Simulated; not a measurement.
# K: biaxial against axial strain, part 2 of 2

This session takes K and sets out to map the energy over biaxial and axial strain.

DFT PBE, scalar-relativistic, plane waves, PAW.

**18. Point p = 0.000, q = 0.040**

Input file input.yaml:

```yaml
crystal:
  lattice:
    - [-2.618, 2.618, 2.72272]
    - [2.618, -2.618, 2.72272]
    - [2.618, 2.618, -2.72272]
  atoms:
    - { symbol: K, position: [0.0, 0.0, 0.0] }
basis:
  ecutwfc: 420
kpoints:
  mp_grid: { grid: [14, 14, 14] }
hamiltonian:
  xc: pbe
scf:
  occupations: { method: gaussian, width: 0.15 }
output:
  forces: true
  stress: true
  eigenvalues: true
```

On the command line:

```console
$ dft run input.yaml --threads 1 --pin off --max-ram 2560MiB --backend cpu --events-out ev --progress --plain --runs-dir out
```

Log (excerpt; [...] marks lines left out):

```text
[...]
SCF converged after 6 iterations
Free energy (F): -1537.788177 eV
[...]
E sigma→0 (E₀):  -1537.783756 eV
Entropy (-TS):   -0.008843 eV (-8.843 meV/atom)
Fermi energy:    1.701892 eV
[...]
--- Forces (eV/Å), atoms counted from 1 ---
  atom   1  K     -0.00000000     0.00000000    -0.00000000
[...]
--- Stress (GPa, compression-positive) ---
       -0.032646      -0.000000      -0.000000
       -0.000000      -0.032646       0.000000
       -0.000000       0.000000      -0.055266
  P = ⅓ Tr σ = -0.0402 GPa (-0.402 kbar)
--- Band table (eV; the first three rows and the last of 244) ---
  k-point 0: bands = ["-30.4367", "-13.8882", "-13.8882", "-13.8880", "-0.4345", "5.9122", "5.9122", "6.0972", "6.7326"]
[...]
```

It took 13 s on 1 thread of Arm Neoverse N1, shared host; peak memory 0.42 GiB.

**19. Point p = 0.040, q = -0.080**

input.yaml: that of step 18 with these lines changed.

```diff
@@ -2,5 +2,5 @@
   lattice:
-    - [-2.618, 2.618, 2.72272]
-    - [2.618, -2.618, 2.72272]
-    - [2.618, 2.618, -2.72272]
+    - [-2.72272, 2.72272, 2.40856]
+    - [2.72272, -2.72272, 2.40856]
+    - [2.72272, 2.72272, -2.40856]
   atoms:
```

On the command line:

```console
$ dft run input.yaml --threads 1 --pin off --max-ram 2560MiB --backend cpu --events-out ev --progress --plain --runs-dir out
```

Log (excerpt; [...] marks lines left out):

```text
[...]
SCF converged after 6 iterations
Free energy (F): -1537.784748 eV
[...]
E sigma→0 (E₀):  -1537.780467 eV
Entropy (-TS):   -0.008561 eV (-8.561 meV/atom)
Fermi energy:    1.887846 eV
[...]
--- Forces (eV/Å), atoms counted from 1 ---
  atom   1  K     -0.00000000     0.00000000     0.00000000
[...]
--- Stress (GPa, compression-positive) ---
        0.072081       0.000000       0.000000
        0.000000       0.072081       0.000000
        0.000000      -0.000000       0.255294
  P = ⅓ Tr σ = 0.1332 GPa (1.332 kbar)
--- Band table (eV; the first three rows and the last of 244) ---
  k-point 0: bands = ["-30.2312", "-13.6797", "-13.6791", "-13.6791", "-0.3154", "5.7959", "6.4560", "6.4560", "6.6788"]
[...]
```

It took 12 s on 1 thread of Arm Neoverse N1, shared host; peak memory 0.42 GiB.

**20. At p = 0.040, q = 0.000**

input.yaml: that of step 19 with these lines changed.

```diff
@@ -2,5 +2,5 @@
   lattice:
-    - [-2.72272, 2.72272, 2.40856]
-    - [2.72272, -2.72272, 2.40856]
-    - [2.72272, 2.72272, -2.40856]
+    - [-2.72272, 2.72272, 2.618]
+    - [2.72272, -2.72272, 2.618]
+    - [2.72272, 2.72272, -2.618]
   atoms:
```

On the command line:

```console
$ dft run input.yaml --threads 1 --pin off --max-ram 2560MiB --backend cpu --events-out ev --progress --plain --runs-dir out
```

Log (excerpt; [...] marks lines left out):

```text
[...]
SCF converged after 6 iterations
Free energy (F): -1537.786175 eV
[...]
E sigma→0 (E₀):  -1537.781708 eV
Entropy (-TS):   -0.008934 eV (-8.934 meV/atom)
Fermi energy:    1.548913 eV
[...]
--- Forces (eV/Å), atoms counted from 1 ---
  atom   1  K     -0.00000000     0.00000000     0.00000000
[...]
--- Stress (GPa, compression-positive) ---
       -0.175700       0.000000       0.000000
        0.000000      -0.175700      -0.000000
        0.000000      -0.000000      -0.142440
  P = ⅓ Tr σ = -0.1646 GPa (-1.646 kbar)
--- Band table (eV; the first three rows and the last of 244) ---
  k-point 0: bands = ["-30.6160", "-14.0698", "-14.0696", "-14.0696", "-0.5338", "5.6524", "5.8435", "5.8435", "6.5152"]
[...]
```

It took 14 s on 1 thread of Arm Neoverse N1, shared host; peak memory 0.43 GiB.

**21. Point p = 0.040, q = 0.080**

input.yaml: that of step 20 with these lines changed.

```diff
@@ -2,5 +2,5 @@
   lattice:
-    - [-2.72272, 2.72272, 2.618]
-    - [2.72272, -2.72272, 2.618]
-    - [2.72272, 2.72272, -2.618]
+    - [-2.72272, 2.72272, 2.82744]
+    - [2.72272, -2.72272, 2.82744]
+    - [2.72272, 2.72272, -2.82744]
   atoms:
```

On the command line:

```console
$ dft run input.yaml --threads 1 --pin off --max-ram 2560MiB --backend cpu --events-out ev --progress --plain --runs-dir out
```

Log (excerpt; [...] marks lines left out):

```text
[...]
SCF converged after 6 iterations
Free energy (F): -1537.775846 eV
[...]
E sigma→0 (E₀):  -1537.771200 eV
Entropy (-TS):   -0.009292 eV (-9.292 meV/atom)
Fermi energy:    1.266197 eV
[...]
--- Forces (eV/Å), atoms counted from 1 ---
  atom   1  K     -0.00000000     0.00000000     0.00000000
[...]
--- Stress (GPa, compression-positive) ---
       -0.353719       0.000000       0.000000
        0.000000      -0.353719      -0.000000
       -0.000000      -0.000000      -0.368486
  P = ⅓ Tr σ = -0.3586 GPa (-3.586 kbar)
--- Band table (eV; the first three rows and the last of 244) ---
  k-point 0: bands = ["-30.9538", "-14.4110", "-14.4110", "-14.4110", "-0.7135", "5.3584", "5.3584", "5.5251", "6.1213"]
[...]
```

It took 15 s on 1 thread of Arm Neoverse N1, shared host; peak memory 0.44 GiB.

**22. p = 0.080, q = -0.040**

input.yaml: that of step 21 with these lines changed.

```diff
@@ -2,5 +2,5 @@
   lattice:
-    - [-2.72272, 2.72272, 2.82744]
-    - [2.72272, -2.72272, 2.82744]
-    - [2.72272, 2.72272, -2.82744]
+    - [-2.82744, 2.82744, 2.51328]
+    - [2.82744, -2.82744, 2.51328]
+    - [2.82744, 2.82744, -2.51328]
   atoms:
```

On the command line:

```console
$ dft run input.yaml --threads 1 --pin off --max-ram 2560MiB --backend cpu --events-out ev --progress --plain --runs-dir out
```

Log (excerpt; [...] marks lines left out):

```text
[...]
SCF converged after 6 iterations
Free energy (F): -1537.780627 eV
[...]
E sigma→0 (E₀):  -1537.776111 eV
Entropy (-TS):   -0.009033 eV (-9.033 meV/atom)
Fermi energy:    1.422285 eV
[...]
--- Forces (eV/Å), atoms counted from 1 ---
  atom   1  K     -0.00000000     0.00000000     0.00000000
[...]
--- Stress (GPa, compression-positive) ---
       -0.294112       0.000000       0.000000
        0.000000      -0.294112       0.000000
        0.000000       0.000000      -0.168668
  P = ⅓ Tr σ = -0.2523 GPa (-2.523 kbar)
--- Band table (eV; the first three rows and the last of 244) ---
  k-point 0: bands = ["-30.7716", "-14.2272", "-14.2269", "-14.2269", "-0.6170", "5.2508", "5.8413", "5.8413", "6.0711"]
[...]
```

Wall time 14 s (1 thread of Arm Neoverse N1, shared host); peak memory 0.44 GiB.

**23. At p = 0.080, q = 0.040**

Input file input.yaml:

```yaml
crystal:
  lattice:
    - [-2.82744, 2.82744, 2.72272]
    - [2.82744, -2.82744, 2.72272]
    - [2.82744, 2.82744, -2.72272]
  atoms:
    - { symbol: K, position: [0.0, 0.0, 0.0] }
basis:
  ecutwfc: 420
kpoints:
  mp_grid: { grid: [14, 14, 14] }
hamiltonian:
  xc: pbe
scf:
  occupations: { method: gaussian, width: 0.15 }
output:
  forces: true
  stress: true
  eigenvalues: true
  write_density: true
  write_potential: true
  elf: true
  volumetric_format: npy
```

On the command line:

```console
$ dft run input.yaml --threads 1 --pin off --max-ram 2560MiB --backend cpu --events-out ev --progress --plain --runs-dir out
```

Log (excerpt; [...] marks lines left out):

```text
[...]
SCF converged after 6 iterations
Free energy (F): -1537.767815 eV
[...]
E sigma→0 (E₀):  -1537.763105 eV
Entropy (-TS):   -0.009420 eV (-9.420 meV/atom)
Fermi energy:    1.136735 eV
[...]
--- Forces (eV/Å), atoms counted from 1 ---
  atom   1  K      0.00000000    -0.00000000     0.00000000
[...]
--- Stress (GPa, compression-positive) ---
       -0.439911      -0.000000      -0.000000
       -0.000000      -0.439911       0.000000
       -0.000000       0.000000      -0.417683
  P = ⅓ Tr σ = -0.4325 GPa (-4.325 kbar)
--- Band table (eV; the first three rows and the last of 244) ---
  k-point 0: bands = ["-31.1133", "-14.5717", "-14.5717", "-14.5716", "-0.7947", "5.1270", "5.2990", "5.2990", "5.9287"]
[...]
```

Run time: 22 s. Hardware: 1 thread of Arm Neoverse N1, shared host; peak memory 0.45 GiB.

Axes a, b and c in the maps are those of this run's conventional cell (a, b, c = 5.655, 5.655, 5.445 Å).

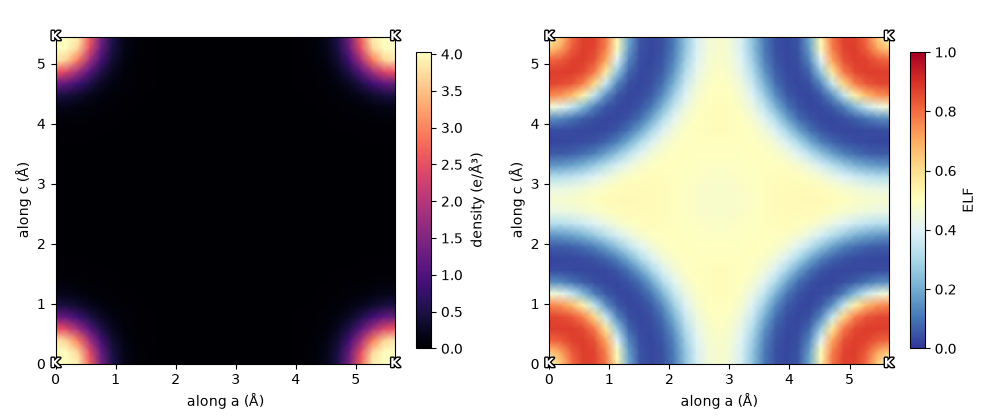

Density (left) and ELF (right) in a lattice plane of the grid's cell (edges 5.65 and 5.45 Å, at 0.000 of the third edge), which holds K. Only atoms in the plane are labelled. Both are smooth fields of the valence electrons: close to the nuclei they are not physical.

**24. p = -0.040, q = -0.040**

input.yaml: that of step 23 with these lines changed.

```diff
@@ -2,5 +2,5 @@
   lattice:
-    - [-2.82744, 2.82744, 2.72272]
-    - [2.82744, -2.82744, 2.72272]
-    - [2.82744, 2.82744, -2.72272]
+    - [-2.51328, 2.51328, 2.51328]
+    - [2.51328, -2.51328, 2.51328]
+    - [2.51328, 2.51328, -2.51328]
   atoms:
```

On the command line:

```console
$ dft run input.yaml --threads 1 --pin off --max-ram 2560MiB --backend cpu --events-out ev --progress --plain --runs-dir out
```

Log (excerpt; [...] marks lines left out):

```text
[...]
SCF converged after 6 iterations
Free energy (F): -1537.768187 eV
[...]
E sigma→0 (E₀):  -1537.764035 eV
Entropy (-TS):   -0.008303 eV (-8.303 meV/atom)
Fermi energy:    2.409306 eV
[...]
--- Forces (eV/Å), atoms counted from 1 ---
  atom   1  K     -0.00000000     0.00000000     0.00000000
[...]
--- Stress (GPa, compression-positive) ---
        0.711997       0.000000       0.000000
       -0.000000       0.711997      -0.000000
        0.000000      -0.000000       0.711997
  P = ⅓ Tr σ = 0.7120 GPa (7.120 kbar)
--- Band table (eV; the first three rows and the last of 104) ---
  k-point 0: bands = ["-29.6463", "-13.0823", "-13.0823", "-13.0823", "0.0377", "6.8273", "6.8273", "6.8273", "7.8179"]
[...]
```

Run time: 5.5 s. Hardware: 1 thread of Arm Neoverse N1, shared host; peak memory 0.33 GiB.

Axes a, b and c in the maps are those of this run's conventional cell (a, b, c = 5.027, 5.027, 5.027 Å).

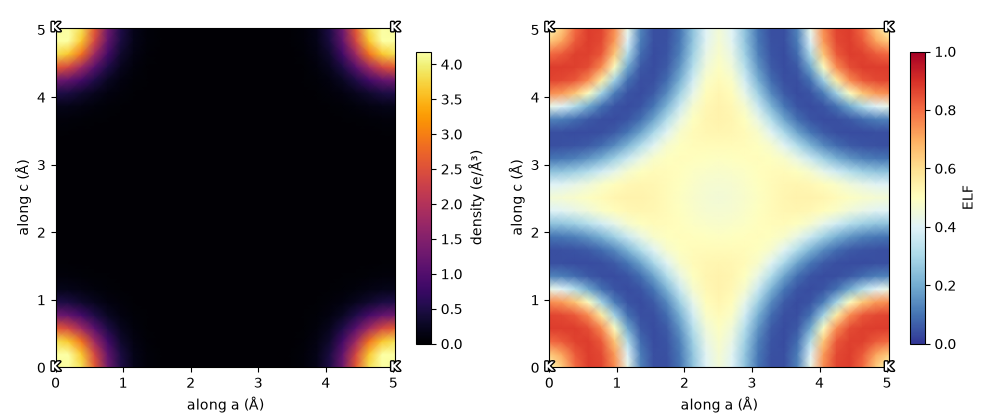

Density (left) and ELF (right) in a lattice plane of the grid's cell (edges 5.03 and 5.03 Å, at 0.000 of the third edge), which holds K. Only atoms in the plane are labelled. Both are smooth fields of the valence electrons: close to the nuclei they are not physical.

**25. At p = -0.040, q = 0.040**

Input file input.yaml:

```yaml
crystal:
  lattice:
    - [-2.51328, 2.51328, 2.72272]
    - [2.51328, -2.51328, 2.72272]
    - [2.51328, 2.51328, -2.72272]
  atoms:
    - { symbol: K, position: [0.0, 0.0, 0.0] }
basis:
  ecutwfc: 420
kpoints:
  mp_grid: { grid: [14, 14, 14] }
hamiltonian:
  xc: pbe
scf:
  occupations: { method: gaussian, width: 0.15 }
output:
  forces: true
  stress: true
  eigenvalues: true
```

On the command line:

```console
$ dft run input.yaml --threads 1 --pin off --max-ram 2560MiB --backend cpu --events-out ev --progress --plain --runs-dir out
```

Log (excerpt; [...] marks lines left out):

```text
Warning: RAYON_NUM_THREADS=1 ignored (pool sized by the plan → 1); use --threads N
[...]
[... 3 set-up lines as earlier in the session ...]
[...]
Crystal: 1 atoms, lattice volume = 68.793 Å³
Basis set: ecut = 420 eV, 1333 PW (Γ), exchange–correlation on 60×60×60 points (8 copies of the dense FFT grid, shifted against one another)
[...]
Fermi energy:    2.043908 eV
[...]
--- Forces (eV/Å), atoms counted from 1 ---
  atom   1  K      0.00000000     0.00000000     0.00000000
[...]
--- Stress (GPa, compression-positive) ---
        0.298364       0.000000       0.000000
        0.000000       0.298364      -0.000000
        0.000000       0.000000       0.267637
  P = ⅓ Tr σ = 0.2881 GPa (2.881 kbar)
--- Band table (eV; the first three rows and the last of 244) ---
  k-point 0: bands = ["-30.0481", "-13.4933", "-13.4933", "-13.4927", "-0.2093", "6.2815", "6.2815", "6.6654", "7.0618"]
[...]
```

It took 12 s on 1 thread of Arm Neoverse N1, shared host; peak memory 0.41 GiB.

**26. p = 0.040, q = -0.040**

Input file input.yaml:

```yaml
crystal:
  lattice:
    - [-2.72272, 2.72272, 2.51328]
    - [2.72272, -2.72272, 2.51328]
    - [2.72272, 2.72272, -2.51328]
  atoms:
    - { symbol: K, position: [0.0, 0.0, 0.0] }
basis:
  ecutwfc: 420
kpoints:
  mp_grid: { grid: [14, 14, 14] }
hamiltonian:
  xc: pbe
scf:
  occupations: { method: gaussian, width: 0.15 }
output:
  forces: true
  stress: true
  eigenvalues: true
  write_density: true
  write_potential: true
  elf: true
  volumetric_format: npy
```

On the command line:

```console
$ dft run input.yaml --threads 1 --pin off --max-ram 2560MiB --backend cpu --events-out ev --progress --plain --runs-dir out
```

Log (excerpt; [...] marks lines left out):

```text
Warning: RAYON_NUM_THREADS=1 ignored (pool sized by the plan → 1); use --threads N
[...]
[... 3 set-up lines as earlier in the session ...]
[...]
Crystal: 1 atoms, lattice volume = 74.526 Å³
Basis set: ecut = 420 eV, 1473 PW (Γ), exchange–correlation on 64×64×64 points (8 copies of the dense FFT grid, shifted against one another)
[...]
Fermi energy:    1.711215 eV
[...]
--- Forces (eV/Å), atoms counted from 1 ---
  atom   1  K     -0.00000000     0.00000000    -0.00000000
[...]
--- Stress (GPa, compression-positive) ---
       -0.061156      -0.000000      -0.000000
       -0.000000      -0.061156       0.000000
       -0.000000       0.000000       0.027117
  P = ⅓ Tr σ = -0.0317 GPa (-0.317 kbar)
--- Band table (eV; the first three rows and the last of 244) ---
  k-point 0: bands = ["-30.4299", "-13.8814", "-13.8810", "-13.8810", "-0.4302", "5.7219", "6.1317", "6.1317", "6.5974"]
[...]
```

Run time: 18 s. Hardware: 1 thread of Arm Neoverse N1, shared host; peak memory 0.42 GiB.

Axes a, b and c in the maps are those of this run's conventional cell (a, b, c = 5.445, 5.445, 5.027 Å).

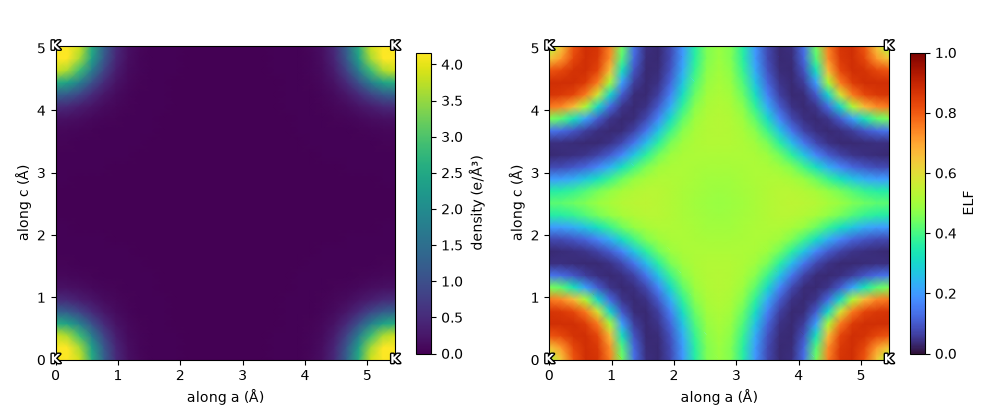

Density (left) and ELF (right) in a lattice plane of the grid's cell (edges 5.45 and 5.03 Å, at 0.000 of the third edge), which holds K. Only atoms in the plane are labelled. Both are smooth fields of the valence electrons: close to the nuclei they are not physical.

**27. At p = 0.040, q = 0.040**

input.yaml: that of step 26 with these lines changed.

```diff
@@ -2,5 +2,5 @@
   lattice:
-    - [-2.72272, 2.72272, 2.51328]
-    - [2.72272, -2.72272, 2.51328]
-    - [2.72272, 2.72272, -2.51328]
+    - [-2.72272, 2.72272, 2.72272]
+    - [2.72272, -2.72272, 2.72272]
+    - [2.72272, 2.72272, -2.72272]
   atoms:
```

On the command line:

```console
$ dft run input.yaml --threads 1 --pin off --max-ram 2560MiB --backend cpu --events-out ev --progress --plain --runs-dir out
```

Log (excerpt; [...] marks lines left out):

```text
[...]
SCF converged after 6 iterations
Free energy (F): -1537.782103 eV
[...]
E sigma→0 (E₀):  -1537.777569 eV
Entropy (-TS):   -0.009068 eV (-9.068 meV/atom)
Fermi energy:    1.401218 eV
[...]
--- Forces (eV/Å), atoms counted from 1 ---
  atom   1  K     -0.00000000     0.00000000    -0.00000000
[...]
--- Stress (GPa, compression-positive) ---
       -0.271925      -0.000000      -0.000000
       -0.000000      -0.271925       0.000000
        0.000000      -0.000000      -0.271925
  P = ⅓ Tr σ = -0.2719 GPa (-2.719 kbar)
--- Band table (eV; the first three rows and the last of 104) ---
  k-point 0: bands = ["-30.7902", "-14.2459", "-14.2459", "-14.2459", "-0.6278", "5.5870", "5.5870", "5.5870", "6.4306"]
[...]
```

Run time: 8.6 s. Hardware: 1 thread of Arm Neoverse N1, shared host; peak memory 0.36 GiB.

The maps below are laid out on this run's own conventional cell (a, b, c = 5.445, 5.445, 5.445 Å).

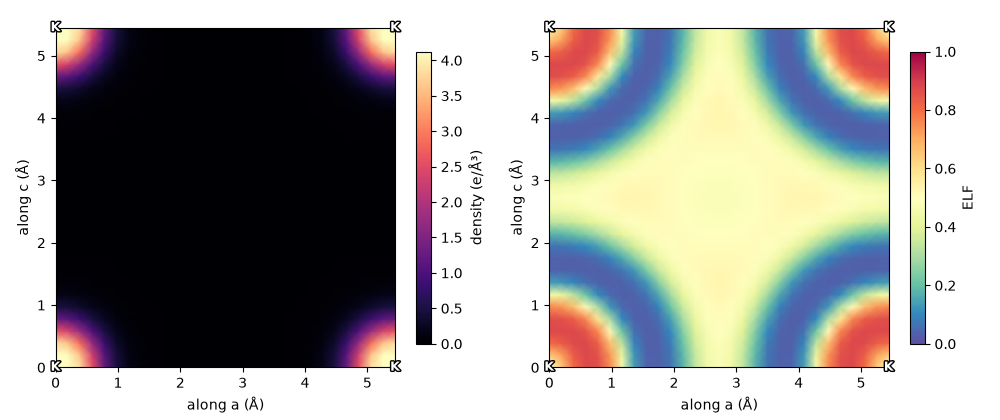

Density (left) and ELF (right) in a lattice plane of the grid's cell (edges 5.45 and 5.45 Å, at 0.000 of the third edge), which holds K. Only atoms in the plane are labelled. Both are smooth fields of the valence electrons: close to the nuclei they are not physical.

**28. All points together**

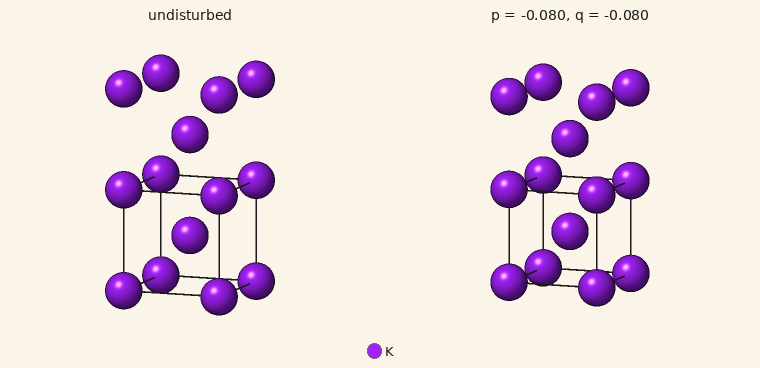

The undisturbed cell and the costliest point of the scan, at one scale, with neighbouring cells.

Energy above the undisturbed cell in meV/atom; points alike by symmetry are filled in, and a dash was not computed:

```csv
p \ q,-0.080,-0.040,0.000,0.040,0.080
-0.080,74.3,52.0,35.0,22.1,12.6
-0.040,34.0,19.6,10.1,4.1,1.0
0.000,11.5,3.6,0.0,-0.4,1.7
0.040,3.1,0.4,1.6,5.7,12.0
0.080,5.7,7.2,12.3,20.0,29.6
```

Pressure in GPa:

```
 p \ q  -0.080  -0.040  0.000  0.040  0.080
-0.080     1.7     1.3    1.0    0.7    0.5
-0.040     1.0     0.7    0.5    0.3    0.1
 0.000     0.5     0.3    0.1    0.0   -0.2
 0.040     0.1     0.0   -0.2   -0.3   -0.4
 0.080    -0.1    -0.3   -0.4   -0.4   -0.5
```

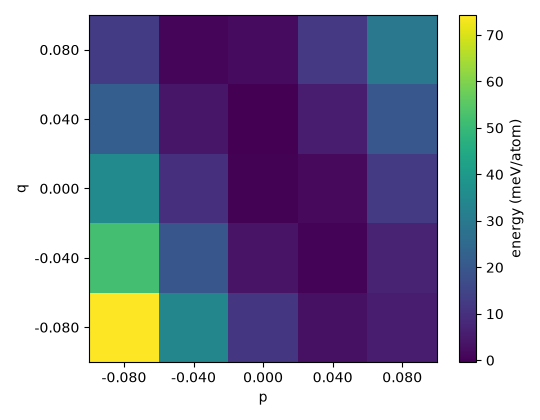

The energy map; blank cells were not computed.

**29. What came out**

What follows sums up all 2 parts.

| quantity | value |
| --- | --- |
| highest point | 74.3 meV/atom at (p, q) = (-0.080, -0.080) |
| lowest point away from the origin | -0.4 meV/atom at (0.000, 0.040) |

Of the points run, the lowest is (0.000, 0.040), 0.4 meV/atom below the undisturbed cell, which was taken as given and not relaxed at this level. At |p| = |q| = 0.080, points where p and q have the same sign cost 51.9 meV/atom on average, those of opposite sign 9.1: stretching in the plane is cheaper with a contraction along z.
